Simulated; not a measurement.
# AsH4 (quartet): from Hartree-Fock to the top rungs, aug-cc-pVDZ

Aim: climb from Hartree-Fock through coupled cluster and multireference methods for AsH4 (quartet) at one geometry and basis, and see what each rung misses.

The runs use an electronic-structure code, Gaussian basis; aug-cc-pVDZ, core rule «outside noble gas», up to 14 orbitals frozen.

The runs, in order: UHF; CCSD(T) on ROHF; CCSD(T) on UHF; BCCD(T) on ROHF; CISD as a restricted active space (open shells left free, so some higher excitations enter); CCSDT(Q) on ROHF; CCSDT(Q) on UHF; CASSCF and MRCISD+Q, 9 electrons in 8 orbitals; CASSCF and MRCISD+Q(relaxed), 9 electrons in 8 orbitals; CASSCF and NEVPT2, 9 electrons in 8 orbitals.

25 further runs of the same task are left out: 2 for a known fault of the program, 6 that didn't finish, 17 set aside as unsound or not needed. Runs told in other sessions of the task aren't counted.

## (1) What is computed

The geometry is a PBE0/def2-TZVPD stationary point (not a proven minimum) of the parent state, kept for this charge and spin. No spin-orbit coupling is included. The filled d shell of As may be among the frozen orbitals whatever the setting's name suggests.

5 atoms, charge 0, spin multiplicity 4.

Atoms are counted from 1 here; the program's logs count them from 0.

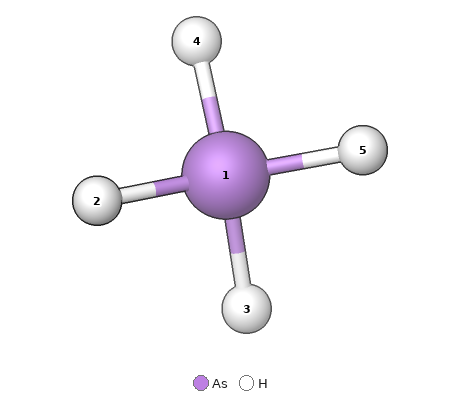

The geometry (arsenic purple, hydrogen white); atoms are numbered from 1 in the order of the file.

In the tables R marks a restricted open-shell determinant and U an unrestricted one; 'valence' is the active space of 9 electrons in 8 orbitals; energies count from the table's Hartree-Fock row.

## (2) UHF

The input, in.yaml:

```yaml
crystal:
  periodic: [false, false, false]
  atoms:
    - {symbol: As, position_ang: [0.000000, 0.000000, 0.000000]}
    - {symbol: H, position_ang: [0.270354, 0.980803, 1.322816]}
    - {symbol: H, position_ang: [-0.957546, -1.069929, 0.850450]}
    - {symbol: H, position_ang: [0.157024, 1.248386, -1.096259]}
    - {symbol: H, position_ang: [0.530168, -1.159260, -1.077008]}
basis:
  gaussian: {orbitals: aug-cc-pVDZ}
magnetization: {spin_polarized: true, initial_magnetization: 3}
hamiltonian: {xc: hf}
output: {orbitals: {seedname: orbitals}}
```

On the command line:

```bash
$ dft run in.yaml --threads 1 --pin off --events-out ev --progress --plain --max-ram 2393MiB
```

Log:

```text
Functional definition: HF
  name "HF"
  cite "Fock, Z. Phys. 61, 126 (1930) doi:10.1007/BF01340294"
  parent pbe
  exchange = exact_x
  correlation = 0
758 factors; integrals over basis functions are off by at most 9.3e-4 eV
mean field evaluation 1: about -60849.3498 eV, gradient 7.7e0 eV
mean field evaluation 2: about -60849.3505 eV, gradient 7.7e0 eV
mean field evaluation 4: about -60850.4042 eV, gradient 1.7e0 eV
mean field evaluation 8: about -60850.4783 eV, gradient 5.4e-4 eV
mean field evaluation 16: about -60850.2387 eV, gradient 1.3e0 eV
mean field evaluation 32: about -60850.4634 eV, gradient 7.3e-1 eV
mean field -60850.47828633 eV, -2236.2138310870 hartree, gradient 8.9e-6 eV, S^2 3.864273; 0 other end points of the search recorded, 0 dependent functions left out
reference -60850.47828633 eV, -2236.2138310870 hartree; 20, 17 occupied and 52, 55 virtual orbitals, 758 factors
Total energy: -60850.47828633 eV, -2236.2138310870 hartree
```

It took 2 s on 1 thread of Arm Neoverse V1, shared host.

From the report: ⟨S²⟩ of the determinant 3.864 (pure quartet: 3.75).

## (3) CCSD(T) on ROHF

in.yaml: that of step 2 with these lines changed.

```diff
@@ -10,4 +10,3 @@
   gaussian: {orbitals: aug-cc-pVDZ}
-magnetization: {spin_polarized: true, initial_magnetization: 3}
-hamiltonian: {xc: hf}
-output: {orbitals: {seedname: orbitals}}
+magnetization: {spin_polarized: false, initial_magnetization: 3}
+correlation: {method: ccsd_t, electrons: outside_noble_gas}
```

Same command.

Log, cut to the lines that bear on the results:

```text
Functional definition: HF
  name "HF"
  cite "Fock, Z. Phys. 61, 126 (1930) doi:10.1007/BF01340294"
  parent pbe
[...]
758 factors; integrals over basis functions are off by at most 9.3e-4 eV
[...]
mean field -60849.83793561 eV, -2236.1902986322 hartree, gradient 8.1e-6 eV, S^2 3.750000; 11 other end points of the search recorded, 0 dependent functions left out
determinant -60849.83793561 eV, -2236.1902986322 hartree, with singles and doubles -60855.04336910 eV, -2236.3815947846 hartree
determinant -60849.83516256 eV, -2236.1901967245 hartree, with singles and doubles -60855.05245773 eV, -2236.3819287854 hartree
determinant -60847.22217647 eV, -2236.0941712568 hartree, with singles and doubles -60852.18508087 eV, -2236.2765546294 hartree
determinant -60846.79565081 eV, -2236.0784967278 hartree, with singles and doubles -60852.16453905 eV, -2236.2757997316 hartree
determinant -60849.83793561 eV, -2236.1902986322 hartree, with singles and doubles -60855.01662016 eV, -2236.3806117790 hartree
determinant -60849.83516256 eV, -2236.1901967245 hartree, with singles and doubles -60855.01950916 eV, -2236.3807179480 hartree
[...]
14 core orbitals not correlated: weight in the atoms' cores, before any rotation towards them, 1.000 or more for the frozen orbitals, at most 0.000 for the correlated occupied ones
reference -60849.83516256 eV, -2236.1901967245 hartree; 6, 3 occupied and 52, 55 virtual orbitals, 758 factors
second order -4.07978192 eV of doubles, -0.28648950 eV of singles
cycle   1  -5.18434613 eV  change    4.7e-7 eV  update   2.6e-6
perturbative correction -0.18802235 eV, -0.0069096940 hartree
Total energy: -60855.20753104 eV, -2236.3876276247 hartree
```

Wall time 17 s (1 thread of Arm Neoverse V1, shared host).

From the report: correlation -5.3724 eV; T1 0.030; largest double amplitude 0.07.

## (4) CCSD(T) on UHF

in.yaml: that of step 3 with these lines changed.

```diff
@@ -10,3 +10,3 @@
   gaussian: {orbitals: aug-cc-pVDZ}
-magnetization: {spin_polarized: false, initial_magnetization: 3}
+magnetization: {spin_polarized: true, initial_magnetization: 3}
 correlation: {method: ccsd_t, electrons: outside_noble_gas}
```

Same command.

Log, cut to the lines that bear on the results:

```text
Functional definition: HF
  name "HF"
  cite "Fock, Z. Phys. 61, 126 (1930) doi:10.1007/BF01340294"
  parent pbe
[...]
758 factors; integrals over basis functions are off by at most 9.3e-4 eV
[...]
mean field -60850.47828633 eV, -2236.2138310870 hartree, gradient 2.0e-6 eV, S^2 3.864273; 3 other end points of the search recorded, 0 dependent functions left out
determinant -60850.47828633 eV, -2236.2138310870 hartree, with singles and doubles -60855.03921268 eV, -2236.3814420389 hartree
determinant -60847.44530279 eV, -2236.1023709979 hartree, with singles and doubles -60852.18415345 eV, -2236.2765205476 hartree
14 core orbitals not correlated: weight in the atoms' cores, before any rotation towards them, 1.000 or more for the frozen orbitals, at most 0.000 for the correlated occupied ones
reference -60850.47828633 eV, -2236.2138310870 hartree; 6, 3 occupied and 52, 55 virtual orbitals, 758 factors
second order -3.53310063 eV of doubles, -0.00000000 eV of singles
cycle   1  -4.53538241 eV  change   -1.5e-1 eV  update   2.6e-2
[...]
cycle   9  -4.55380154 eV  change    3.4e-6 eV  update   3.5e-6
perturbative correction -0.17352072 eV, -0.0063767687 hartree
Total energy: -60855.20560859 eV, -2236.3875569757 hartree
```

It took 5.5 s on 1 thread of Arm Neoverse V1, shared host.

From the report: ⟨S²⟩ of the determinant 3.864 (pure quartet: 3.75); correlation -4.7273 eV; T1 0.031; largest double amplitude 0.07.

## (5) BCCD(T) on ROHF

in.yaml: that of step 4 with these lines changed.

```diff
@@ -10,3 +10,3 @@
   gaussian: {orbitals: aug-cc-pVDZ}
-magnetization: {spin_polarized: true, initial_magnetization: 3}
-correlation: {method: ccsd_t, electrons: outside_noble_gas}
+magnetization: {spin_polarized: false, initial_magnetization: 3}
+correlation: {method: bccd_t, electrons: outside_noble_gas}
```

The command is unchanged.

Log, cut to the lines that bear on the results:

```text
Functional definition: HF
  name "HF"
  cite "Fock, Z. Phys. 61, 126 (1930) doi:10.1007/BF01340294"
  parent pbe
[...]
758 factors; integrals over basis functions are off by at most 9.3e-4 eV
[...]
mean field -60849.83793561 eV, -2236.1902986322 hartree, gradient 8.1e-6 eV, S^2 3.750000; 11 other end points of the search recorded, 0 dependent functions left out
determinant -60849.83793561 eV, -2236.1902986322 hartree, with singles and doubles -60855.04336910 eV, -2236.3815947846 hartree
determinant -60849.83516256 eV, -2236.1901967245 hartree, with singles and doubles -60855.05245773 eV, -2236.3819287854 hartree
determinant -60847.22217647 eV, -2236.0941712568 hartree, with singles and doubles -60852.18508087 eV, -2236.2765546294 hartree
determinant -60846.79565081 eV, -2236.0784967278 hartree, with singles and doubles -60852.16453905 eV, -2236.2757997316 hartree
determinant -60849.83793561 eV, -2236.1902986322 hartree, with singles and doubles -60855.01662016 eV, -2236.3806117790 hartree
determinant -60849.83516256 eV, -2236.1901967245 hartree, with singles and doubles -60855.01950916 eV, -2236.3807179480 hartree
[...]
14 core orbitals not correlated: weight in the atoms' cores, before any rotation towards them, 1.000 or more for the frozen orbitals, at most 0.000 for the correlated occupied ones
reference -60849.83516256 eV, -2236.1901967245 hartree; 6, 3 occupied and 52, 55 virtual orbitals, 758 factors
second order -4.07978192 eV of doubles, -0.28648950 eV of singles
cycle   1  -5.19258372 eV  change   -8.2e-3 eV  update   5.6e-3
[...]
cycle   7  -5.18468902 eV  change   -3.4e-6 eV  update   9.4e-6
perturbative correction -0.18503077 eV, -0.0067997555 hartree
Total energy: -60855.20488236 eV, -2236.3875302872 hartree
```

Wall time 17 s (1 thread of Arm Neoverse V1, shared host); peak memory 0.29 GiB.

From the report: correlation -5.3697 eV; largest double amplitude 0.07.

## (6) CISD as a restricted active space (open shells left free, so some higher excitations enter)

in.yaml: that of step 5 with these lines changed.

```diff
@@ -11,2 +11,2 @@
 magnetization: {spin_polarized: false, initial_magnetization: 3}
-correlation: {method: bccd_t, electrons: outside_noble_gas}
+correlation: {active_space: {ras: {orbitals: [3, 3, 52], electrons: 9, max_holes: 2, max_particles: 2}, fixed_orbitals: true}}
```

Same command.

Log:

```text
Functional definition: HF
  name "HF"
  cite "Fock, Z. Phys. 61, 126 (1930) doi:10.1007/BF01340294"
  parent pbe
  exchange = exact_x
  correlation = 0
758 factors; integrals over basis functions are off by at most 9.3e-4 eV
mean field evaluation 1: about -60849.1246 eV, gradient 8.2e0 eV
mean field evaluation 2: about -60849.1252 eV, gradient 8.2e0 eV
mean field evaluation 4: about -60849.8224 eV, gradient 9.6e-1 eV
mean field evaluation 8: about -60849.8352 eV, gradient 8.9e-4 eV
mean field evaluation 16: about -60849.8366 eV, gradient 1.9e-1 eV
mean field evaluation 32: about -60849.8364 eV, gradient 7.0e-2 eV
mean field evaluation 64: about -60849.6849 eV, gradient 1.5e0 eV
mean field -60849.83793561 eV, -2236.1902986322 hartree, gradient 8.1e-6 eV, S^2 3.750000; 7 other end points of the search recorded, 0 dependent functions left out
reference -60849.83793561 eV, -2236.1902986322 hartree; 20, 17 occupied and 52, 55 virtual orbitals, 758 factors
state -60854.72834922 eV, -2236.3700180175 hartree
Total energy: -60854.72834922 eV, -2236.3700180175 hartree
```

Wall time 19 s (1 thread of Arm Neoverse V1, shared host).

From the report: 329,725 determinants.

## (7) CCSDT(Q) on ROHF

in.yaml: that of step 6 with these lines changed.

```diff
@@ -11,2 +11,2 @@
 magnetization: {spin_polarized: false, initial_magnetization: 3}
-correlation: {active_space: {ras: {orbitals: [3, 3, 52], electrons: 9, max_holes: 2, max_particles: 2}, fixed_orbitals: true}}
+correlation: {method: ccsdt_q, electrons: outside_noble_gas}
```

The command is unchanged.

Log, cut to the lines that bear on the results:

```text
Functional definition: HF
  name "HF"
  cite "Fock, Z. Phys. 61, 126 (1930) doi:10.1007/BF01340294"
  parent pbe
[...]
1263 factors; integrals over basis functions are off by at most 2.3e-7 eV
[...]
mean field -60849.83799957 eV, -2236.1903009828 hartree, gradient 2.2e-6 eV, S^2 3.750000; 11 other end points of the search recorded, 0 dependent functions left out
[...]
determinant -60849.83799957 eV, -2236.1903009828 hartree, with singles and doubles -60855.04343652 eV, -2236.3815972621 hartree
determinant -60849.83522647 eV, -2236.1901990729 hartree, with singles and doubles -60855.05252507 eV, -2236.3819312601 hartree
determinant -60847.22224157 eV, -2236.0941736490 hartree, with singles and doubles -60852.18514922 eV, -2236.2765571414 hartree
determinant -60846.79571353 eV, -2236.0784990327 hartree, with singles and doubles -60852.16460372 eV, -2236.2758021079 hartree
determinant -60849.83799957 eV, -2236.1903009828 hartree, with singles and doubles -60855.01667636 eV, -2236.3806138446 hartree
determinant -60849.83522647 eV, -2236.1901990729 hartree, with singles and doubles -60855.01956553 eV, -2236.3807200193 hartree
14 core orbitals not correlated: weight in the atoms' cores, before any rotation towards them, 1.000 or more for the frozen orbitals, at most 0.000 for the correlated occupied ones
reference -60849.83522647 eV, -2236.1901990729 hartree; 6, 3 occupied and 52, 55 virtual orbitals, 1263 factors
second order -4.07979027 eV of doubles, -0.28649018 eV of singles
cycle   1  -4.92632068 eV  change   -5.5e-1 eV  update   7.9e-2
[...]
cycle  16  -5.40950368 eV  change   -2.1e-7 eV  update   2.6e-7
perturbative correction -0.00988278 eV, -0.0003631856 hartree
Total energy: -60855.25461293 eV, -2236.3893578520 hartree
```

Wall time 1.7 min (1 thread of Arm Neoverse V1, shared host); peak memory 0.81 GiB.

From the report: correlation -5.4194 eV; T1 0.029; largest double amplitude 0.09.

(Continued in part 2 of 2.)
